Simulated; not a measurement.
# BSiH (singlet): PBE0, B3LYP over a scan of the distance Si1–B2, cc-pVDZ, part 2 of 3

Gaussian basis; cc-pVDZ, all electrons in the functionals. Earlier steps stand in the parts before.

## (9) PBE0, 3.682 Å

in.yaml

```yaml
crystal:
  periodic: [false, false, false]
  atoms:
    - {symbol: Si, position_ang: [0.000000, 0.000000, 0.722045]}
    - {symbol: B, position_ang: [0.000000, 0.000000, -2.959955]}
    - {symbol: H, position_ang: [0.000000, 0.000000, 2.237910]}
basis:
  gaussian: {orbitals: cc-pVDZ}
magnetization: {spin_polarized: true, initial_magnetization: 0}
hamiltonian: {xc: {name: PBE0}}
output: {forces: true, orbitals: {seedname: orbitals}}
```

On the command line:

```console
$ dft run in.yaml --threads 1 --pin off --events-out ev --progress --plain --max-ram 2393MiB
```

The log of the run:

```text
Functional definition: PBE0
  name "PBE0"
  cite "Adamo & Barone, J. Chem. Phys. 110, 6158 (1999) doi:10.1063/1.478522"
  cite "Perdew, Burke & Ernzerhof, Phys. Rev. Lett. 77, 3865 (1996) doi:10.1103/PhysRevLett.77.3865"
  parent pbe
  parameter a = 0.25
  parameter kappa = 0.804
  parameter beta = 0.06672455060314922
  exchange = (1 - a)*pbe_x(kappa = kappa, mu = beta*pi^2/3) + a*exact_x
  correlation = pbe_c(beta = beta)
362 factors; integrals over basis functions are off by at most 1.4e-3 eV
mean field evaluation 1: about -8551.6283 eV, gradient 1.2e1 eV
mean field evaluation 2: about -8370.0001 eV, gradient 1.1e2 eV
mean field evaluation 4: about -8526.7674 eV, gradient 4.9e1 eV
mean field evaluation 8: about -8556.2091 eV, gradient 1.7e-1 eV
mean field evaluation 16: about -8556.3036 eV, gradient 6.1e-1 eV
mean field evaluation 32: about -8557.3804 eV, gradient 1.4e-1 eV
mean field evaluation 64: about -8557.0397 eV, gradient 5.1e0 eV
mean field evaluation 96: about -8556.1216 eV, gradient 2.5e0 eV
mean field evaluation 128: about -8556.5179 eV, gradient 4.3e0 eV
mean field evaluation 160: about -8557.2484 eV, gradient 3.1e-1 eV
mean field -8557.38964964 eV, -314.4782692173 hartree, gradient 3.5e-6 eV, S^2 1.009929; 14 other end points of the search recorded, 0 dependent functions left out
the calculation of the forces begins
reference -8557.38967600 eV, -314.4782701860 hartree; 10, 10 occupied and 27, 27 virtual orbitals, 362 factors
Total energy: -8557.38967600 eV, -314.4782701860 hartree
Atom 0 at     0.000000     0.000000     0.722045 Å, force    -0.000000    -0.000000    -0.651648 eV/Å
Atom 1 at     0.000000     0.000000    -2.959955 Å, force     0.000000     0.000000     0.198198 eV/Å
Atom 2 at     0.000000     0.000000     2.237910 Å, force     0.000000     0.000000     0.453451 eV/Å
Dipole moment:    -0.000000     0.000000     0.118889 e Å
```

Wall time 9 s (1 thread of Arm Neoverse V1, shared host).

From the report: ⟨S²⟩ of the determinant 1.010 (pure singlet: 0.00). The determinant is far from a pure spin state, so its energy mixes those of several spin states (harmless only where they are near-degenerate, as at dissociation).

## (10) PBE0, 4.531 Å

in.yaml

```yaml
crystal:
  periodic: [false, false, false]
  atoms:
    - {symbol: Si, position_ang: [0.000000, 0.000000, 1.005045]}
    - {symbol: B, position_ang: [0.000000, 0.000000, -3.525955]}
    - {symbol: H, position_ang: [0.000000, 0.000000, 2.520910]}
basis:
  gaussian: {orbitals: cc-pVDZ}
magnetization: {spin_polarized: true, initial_magnetization: 0}
hamiltonian: {xc: {name: PBE0}}
output: {forces: true, orbitals: {seedname: orbitals}}
```

The command is unchanged.

The log of the run:

```text
Functional definition: PBE0
  name "PBE0"
  cite "Adamo & Barone, J. Chem. Phys. 110, 6158 (1999) doi:10.1063/1.478522"
  cite "Perdew, Burke & Ernzerhof, Phys. Rev. Lett. 77, 3865 (1996) doi:10.1103/PhysRevLett.77.3865"
  parent pbe
  parameter a = 0.25
  parameter kappa = 0.804
  parameter beta = 0.06672455060314922
  exchange = (1 - a)*pbe_x(kappa = kappa, mu = beta*pi^2/3) + a*exact_x
  correlation = pbe_c(beta = beta)
362 factors; integrals over basis functions are off by at most 1.4e-3 eV
mean field evaluation 1: about -8550.1732 eV, gradient 1.2e1 eV
mean field evaluation 2: about -8324.4725 eV, gradient 9.3e1 eV
mean field evaluation 4: about -8481.1420 eV, gradient 4.9e1 eV
mean field evaluation 8: about -8555.7892 eV, gradient 6.0e-2 eV
mean field evaluation 16: about -8555.8872 eV, gradient 9.0e-1 eV
mean field evaluation 32: about -8557.3067 eV, gradient 1.5e-2 eV
mean field evaluation 64: about -8557.3005 eV, gradient 3.2e-2 eV
mean field evaluation 96: about -8550.1732 eV, gradient 1.2e1 eV
mean field evaluation 128: about -8557.3076 eV, gradient 2.3e-6 eV
mean field evaluation 160: about -8557.3076 eV, gradient 1.2e-5 eV
mean field -8557.30763492 eV, -314.4752552320 hartree, gradient 3.4e-6 eV, S^2 1.009071; 14 other end points of the search recorded, 0 dependent functions left out
the calculation of the forces begins
reference -8557.30766296 eV, -314.4752562623 hartree; 10, 10 occupied and 27, 27 virtual orbitals, 362 factors
Total energy: -8557.30766296 eV, -314.4752562623 hartree
Atom 0 at     0.000000     0.000000     1.005045 Å, force     0.000000     0.000000    -0.513805 eV/Å
Atom 1 at     0.000000     0.000000    -3.525955 Å, force    -0.000000    -0.000000     0.039573 eV/Å
Atom 2 at     0.000000     0.000000     2.520910 Å, force    -0.000000    -0.000000     0.474232 eV/Å
Dipole moment:    -0.000000    -0.000000     0.088179 e Å
```

It took 12 s on 1 thread of Arm Neoverse V1, shared host.

From the report: ⟨S²⟩ of the determinant 1.009 (pure singlet: 0.00). The determinant is far from a pure spin state, so its energy mixes those of several spin states (harmless only where they are near-degenerate, as at dissociation).

From 3.682 Å: +82.0 meV.

## (11) PBE0, 5.519 Å

in.yaml

```yaml
crystal:
  periodic: [false, false, false]
  atoms:
    - {symbol: Si, position_ang: [0.000000, 0.000000, 1.334378]}
    - {symbol: B, position_ang: [0.000000, 0.000000, -4.184622]}
    - {symbol: H, position_ang: [0.000000, 0.000000, 2.850243]}
basis:
  gaussian: {orbitals: cc-pVDZ}
magnetization: {spin_polarized: true, initial_magnetization: 0}
hamiltonian: {xc: {name: PBE0}}
output: {forces: true, orbitals: {seedname: orbitals}}
```

The command is unchanged.

The log of the run:

```text
Functional definition: PBE0
  name "PBE0"
  cite "Adamo & Barone, J. Chem. Phys. 110, 6158 (1999) doi:10.1063/1.478522"
  cite "Perdew, Burke & Ernzerhof, Phys. Rev. Lett. 77, 3865 (1996) doi:10.1103/PhysRevLett.77.3865"
  parent pbe
  parameter a = 0.25
  parameter kappa = 0.804
  parameter beta = 0.06672455060314922
  exchange = (1 - a)*pbe_x(kappa = kappa, mu = beta*pi^2/3) + a*exact_x
  correlation = pbe_c(beta = beta)
362 factors; integrals over basis functions are off by at most 1.4e-3 eV
mean field evaluation 1: about -8549.5311 eV, gradient 1.1e1 eV
mean field evaluation 2: about -8310.8507 eV, gradient 9.2e1 eV
mean field evaluation 4: about -8472.2958 eV, gradient 5.4e1 eV
mean field evaluation 8: about -8555.6099 eV, gradient 5.5e-2 eV
mean field evaluation 16: about -8555.7114 eV, gradient 9.6e-1 eV
mean field evaluation 32: about -8557.2874 eV, gradient 1.7e-3 eV
mean field evaluation 64: about -8555.9168 eV, gradient 1.8e0 eV
mean field evaluation 96: about -8557.2803 eV, gradient 3.0e-1 eV
mean field evaluation 128: about -8557.2860 eV, gradient 2.1e-3 eV
mean field evaluation 160: about -8555.6099 eV, gradient 5.5e-2 eV
mean field evaluation 192: about -8557.2879 eV, gradient 1.3e-1 eV
mean field evaluation 224: about -8557.2839 eV, gradient 3.2e-2 eV
mean field -8557.28857078 eV, -314.4745546376 hartree, gradient 3.7e-9 eV, S^2 1.008885; 15 other end points of the search recorded, 0 dependent functions left out
the calculation of the forces begins
reference -8557.28860114 eV, -314.4745557533 hartree; 10, 10 occupied and 27, 27 virtual orbitals, 362 factors
Total energy: -8557.28860114 eV, -314.4745557533 hartree
Atom 0 at     0.000000     0.000000     1.334378 Å, force    -0.000000     0.000000    -0.491536 eV/Å
Atom 1 at     0.000000     0.000000    -4.184622 Å, force     0.000000    -0.000000     0.008371 eV/Å
Atom 2 at     0.000000     0.000000     2.850243 Å, force     0.000000    -0.000000     0.483165 eV/Å
Dipole moment:     0.000000    -0.000000     0.070371 e Å
```

Run time: 13 s. Hardware: 1 thread of Arm Neoverse V1, shared host.

From the report: ⟨S²⟩ of the determinant 1.009 (pure singlet: 0.00). The determinant is far from a pure spin state, so its energy mixes those of several spin states (harmless only where they are near-degenerate, as at dissociation).

From 3.682 Å: +101.1 meV.

Orbitals, density, ELF and potential are computed afterwards from the orbital file.

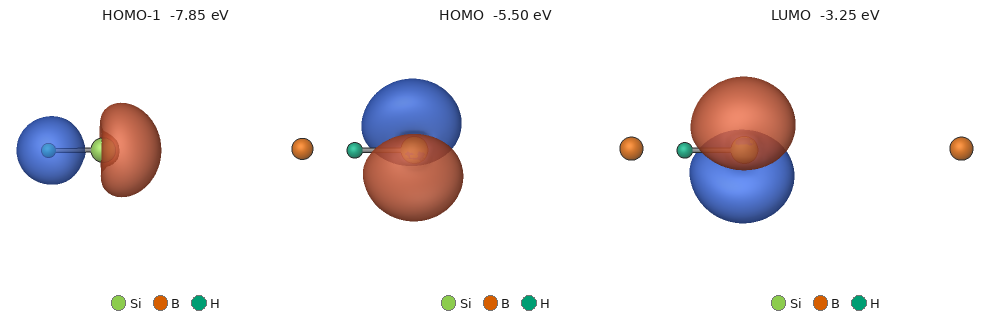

Frontier orbitals at PBE0/cc-pVDZ (alpha spin); each surface holds 70 % of the orbital's density, blue and red mark the sign.

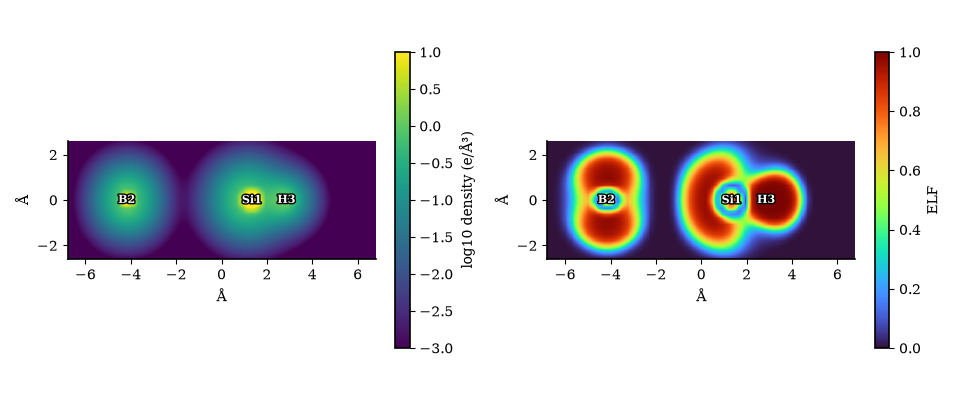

Density (left) and ELF (right) in a plane through or near 3 of the atoms.

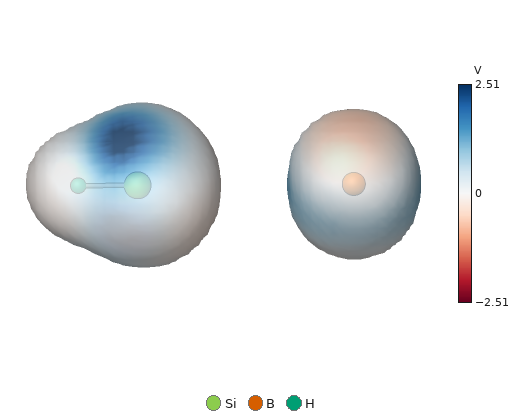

The potential that a unit positive charge feels on the 0.002 e/bohr³ surface, from -0.76 V near B2 to 2.51 V near Si1.

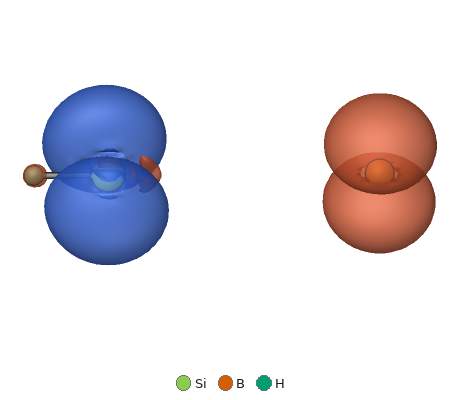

Spin density at ±0.02 e/Å³ (alpha excess blue, beta excess red).

## (12) PBE0, 6.788 Å

in.yaml

```yaml
crystal:
  periodic: [false, false, false]
  atoms:
    - {symbol: Si, position_ang: [0.000000, 0.000000, -1.757378]}
    - {symbol: B, position_ang: [0.000000, 0.000000, 5.030622]}
    - {symbol: H, position_ang: [0.000000, 0.000000, -3.273243]}
basis:
  gaussian: {orbitals: cc-pVDZ}
magnetization: {spin_polarized: true, initial_magnetization: 0}
hamiltonian: {xc: {name: PBE0}}
output: {forces: true, orbitals: {seedname: orbitals}}
```

Same command.

The log of the run:

```text
Functional definition: PBE0
  name "PBE0"
  cite "Adamo & Barone, J. Chem. Phys. 110, 6158 (1999) doi:10.1063/1.478522"
  cite "Perdew, Burke & Ernzerhof, Phys. Rev. Lett. 77, 3865 (1996) doi:10.1103/PhysRevLett.77.3865"
  parent pbe
  parameter a = 0.25
  parameter kappa = 0.804
  parameter beta = 0.06672455060314922
  exchange = (1 - a)*pbe_x(kappa = kappa, mu = beta*pi^2/3) + a*exact_x
  correlation = pbe_c(beta = beta)
362 factors; integrals over basis functions are off by at most 1.4e-3 eV
mean field evaluation 1: about -8549.0591 eV, gradient 1.1e1 eV
mean field evaluation 2: about -8299.5660 eV, gradient 9.2e1 eV
mean field evaluation 4: about -8468.7531 eV, gradient 5.2e1 eV
mean field evaluation 8: about -8555.5179 eV, gradient 6.7e-2 eV
mean field evaluation 16: about -8555.6206 eV, gradient 1.0e0 eV
mean field evaluation 32: about -8557.2825 eV, gradient 2.1e-5 eV
mean field evaluation 64: about -8557.2834 eV, gradient 6.5e-8 eV
mean field evaluation 96: about -8557.2531 eV, gradient 5.7e-1 eV
mean field evaluation 128: about -8557.2832 eV, gradient 7.5e-3 eV
mean field evaluation 160: about -8557.2825 eV, gradient 1.4e-2 eV
mean field evaluation 192: about -8557.2834 eV, gradient 1.3e-5 eV
mean field evaluation 224: about -8557.2576 eV, gradient 4.0e-1 eV
mean field -8557.28340960 eV, -314.4743649676 hartree, gradient 8.3e-7 eV, S^2 1.008863; 15 other end points of the search recorded, 0 dependent functions left out
the calculation of the forces begins
reference -8557.28344196 eV, -314.4743661569 hartree; 10, 10 occupied and 27, 27 virtual orbitals, 362 factors
Total energy: -8557.28344196 eV, -314.4743661569 hartree
Atom 0 at     0.000000     0.000000    -1.757378 Å, force    -0.000000     0.000000     0.489050 eV/Å
Atom 1 at     0.000000     0.000000     5.030622 Å, force     0.000000     0.000000    -0.001591 eV/Å
Atom 2 at     0.000000     0.000000    -3.273243 Å, force     0.000000    -0.000000    -0.487459 eV/Å
Dipole moment:     0.000000    -0.000000    -0.063168 e Å
```

Run time: 13 s. Hardware: 1 thread of Arm Neoverse V1, shared host.

From the report: ⟨S²⟩ of the determinant 1.009 (pure singlet: 0.00). The determinant is far from a pure spin state, so its energy mixes those of several spin states (harmless only where they are near-degenerate, as at dissociation).

From 3.682 Å: +106.2 meV.

## (13) B3LYP, 1.613 Å

in.yaml

```yaml
crystal:
  periodic: [false, false, false]
  atoms:
    - {symbol: Si, position_ang: [0.000000, 0.000000, 0.032378]}
    - {symbol: B, position_ang: [0.000000, 0.000000, -1.580622]}
    - {symbol: H, position_ang: [0.000000, 0.000000, 1.548243]}
basis:
  gaussian: {orbitals: cc-pVDZ}
magnetization: {spin_polarized: true, initial_magnetization: 0}
hamiltonian: {xc: {name: B3LYP}}
```

Launched as before.

The log of the run (excerpt; [...] marks lines left out):

```text
Functional definition: B3LYP
  name "B3LYP"
  cite "Stephens, Devlin, Chabalowski & Frisch, J. Phys. Chem. 98, 11623 (1994) doi:10.1021/j100096a001"
  cite "Becke, Phys. Rev. A 38, 3098 (1988) doi:10.1103/PhysRevA.38.3098"
  cite "Lee, Yang & Parr, Phys. Rev. B 37, 785 (1988) doi:10.1103/PhysRevB.37.785"
  cite "Vosko, Wilk & Nusair, Can. J. Phys. 58, 1200 (1980) doi:10.1139/p80-159"
[...]
360 factors; integrals over basis functions are off by at most 1.2e-3 eV
[...]
mean field -8563.42743664 eV, -314.7001537968 hartree, gradient 2.1e-5 eV, S^2 1.018724; 14 other end points of the search recorded, 0 dependent functions left out
reference -8563.42761634 eV, -314.7001604008 hartree; 10, 10 occupied and 27, 27 virtual orbitals, 360 factors
Total energy: -8563.42761634 eV, -314.7001604008 hartree
```

Wall time 7 s (1 thread of Arm Neoverse V1, shared host).

From the report: ⟨S²⟩ of the determinant 1.019 (pure singlet: 0.00). The determinant is far from a pure spin state, so its energy mixes those of several spin states (harmless only where they are near-degenerate, as at dissociation).

## (14) B3LYP, 1.821 Å

in.yaml

```yaml
crystal:
  periodic: [false, false, false]
  atoms:
    - {symbol: Si, position_ang: [0.000000, 0.000000, 0.101712]}
    - {symbol: B, position_ang: [0.000000, 0.000000, -1.719288]}
    - {symbol: H, position_ang: [0.000000, 0.000000, 1.617577]}
basis:
  gaussian: {orbitals: cc-pVDZ}
magnetization: {spin_polarized: true, initial_magnetization: 0}
hamiltonian: {xc: {name: B3LYP}}
```

Same command.

The log of the run (excerpt; [...] marks lines left out):

```text
Functional definition: B3LYP
  name "B3LYP"
  cite "Stephens, Devlin, Chabalowski & Frisch, J. Phys. Chem. 98, 11623 (1994) doi:10.1021/j100096a001"
  cite "Becke, Phys. Rev. A 38, 3098 (1988) doi:10.1103/PhysRevA.38.3098"
  cite "Lee, Yang & Parr, Phys. Rev. B 37, 785 (1988) doi:10.1103/PhysRevB.37.785"
  cite "Vosko, Wilk & Nusair, Can. J. Phys. 58, 1200 (1980) doi:10.1139/p80-159"
[...]
360 factors; integrals over basis functions are off by at most 1.2e-3 eV
[...]
mean field -8563.97407446 eV, -314.7202423663 hartree, gradient 4.7e-6 eV, S^2 1.041303; 18 other end points of the search recorded, 0 dependent functions left out
reference -8563.97426134 eV, -314.7202492342 hartree; 10, 10 occupied and 27, 27 virtual orbitals, 360 factors
Total energy: -8563.97426134 eV, -314.7202492342 hartree
```

Run time: 12 s. Hardware: 1 thread of Arm Neoverse V1, shared host.

From the report: ⟨S²⟩ of the determinant 1.041 (pure singlet: 0.00). The determinant is far from a pure spin state, so its energy mixes those of several spin states (harmless only where they are near-degenerate, as at dissociation).

## (15) B3LYP, 2.039 Å

in.yaml

```yaml
crystal:
  periodic: [false, false, false]
  atoms:
    - {symbol: Si, position_ang: [0.000000, 0.000000, 0.174230]}
    - {symbol: B, position_ang: [0.000000, 0.000000, -1.864326]}
    - {symbol: H, position_ang: [0.000000, 0.000000, 1.690095]}
basis:
  gaussian: {orbitals: cc-pVDZ}
magnetization: {spin_polarized: true, initial_magnetization: 0}
hamiltonian: {xc: {name: B3LYP}}
```

The command is unchanged.

The log of the run (excerpt; [...] marks lines left out):

```text
Functional definition: B3LYP
  name "B3LYP"
  cite "Stephens, Devlin, Chabalowski & Frisch, J. Phys. Chem. 98, 11623 (1994) doi:10.1021/j100096a001"
  cite "Becke, Phys. Rev. A 38, 3098 (1988) doi:10.1103/PhysRevA.38.3098"
  cite "Lee, Yang & Parr, Phys. Rev. B 37, 785 (1988) doi:10.1103/PhysRevB.37.785"
  cite "Vosko, Wilk & Nusair, Can. J. Phys. 58, 1200 (1980) doi:10.1139/p80-159"
[...]
360 factors; integrals over basis functions are off by at most 1.3e-3 eV
[...]
mean field -8564.31871318 eV, -314.7329076057 hartree, gradient 8.0e-6 eV, S^2 1.005496; 7 other end points of the search recorded, 0 dependent functions left out
reference -8564.31890502 eV, -314.7329146556 hartree; 10, 10 occupied and 27, 27 virtual orbitals, 360 factors
Total energy: -8564.31890502 eV, -314.7329146556 hartree
```

Wall time 4.3 s (1 thread of Arm Neoverse V1, shared host).

From the report: ⟨S²⟩ of the determinant 1.005 (pure singlet: 0.00). The determinant is far from a pure spin state, so its energy mixes those of several spin states (harmless only where they are near-degenerate, as at dissociation).

## (16) B3LYP, 2.260 Å

in.yaml

```yaml
crystal:
  periodic: [false, false, false]
  atoms:
    - {symbol: Si, position_ang: [0.000000, 0.000000, 0.248045]}
    - {symbol: B, position_ang: [0.000000, 0.000000, -2.011955]}
    - {symbol: H, position_ang: [0.000000, 0.000000, 1.763910]}
basis:
  gaussian: {orbitals: cc-pVDZ}
magnetization: {spin_polarized: true, initial_magnetization: 0}
hamiltonian: {xc: {name: B3LYP}}
```

Launched as before.

The log of the run (excerpt; [...] marks lines left out):

```text
Functional definition: B3LYP
  name "B3LYP"
  cite "Stephens, Devlin, Chabalowski & Frisch, J. Phys. Chem. 98, 11623 (1994) doi:10.1021/j100096a001"
  cite "Becke, Phys. Rev. A 38, 3098 (1988) doi:10.1103/PhysRevA.38.3098"
  cite "Lee, Yang & Parr, Phys. Rev. B 37, 785 (1988) doi:10.1103/PhysRevB.37.785"
  cite "Vosko, Wilk & Nusair, Can. J. Phys. 58, 1200 (1980) doi:10.1139/p80-159"
[...]
360 factors; integrals over basis functions are off by at most 1.3e-3 eV
[...]
mean field -8564.11854726 eV, -314.7255516439 hartree, gradient 2.2e-5 eV, S^2 1.005421; 9 other end points of the search recorded, 0 dependent functions left out
reference -8564.11874384 eV, -314.7255588678 hartree; 10, 10 occupied and 27, 27 virtual orbitals, 360 factors
Total energy: -8564.11874384 eV, -314.7255588678 hartree
```

Wall time 4.2 s (1 thread of Arm Neoverse V1, shared host).

From the report: ⟨S²⟩ of the determinant 1.005 (pure singlet: 0.00). The determinant is far from a pure spin state, so its energy mixes those of several spin states (harmless only where they are near-degenerate, as at dissociation).

(Continued in part 3 of 3.)
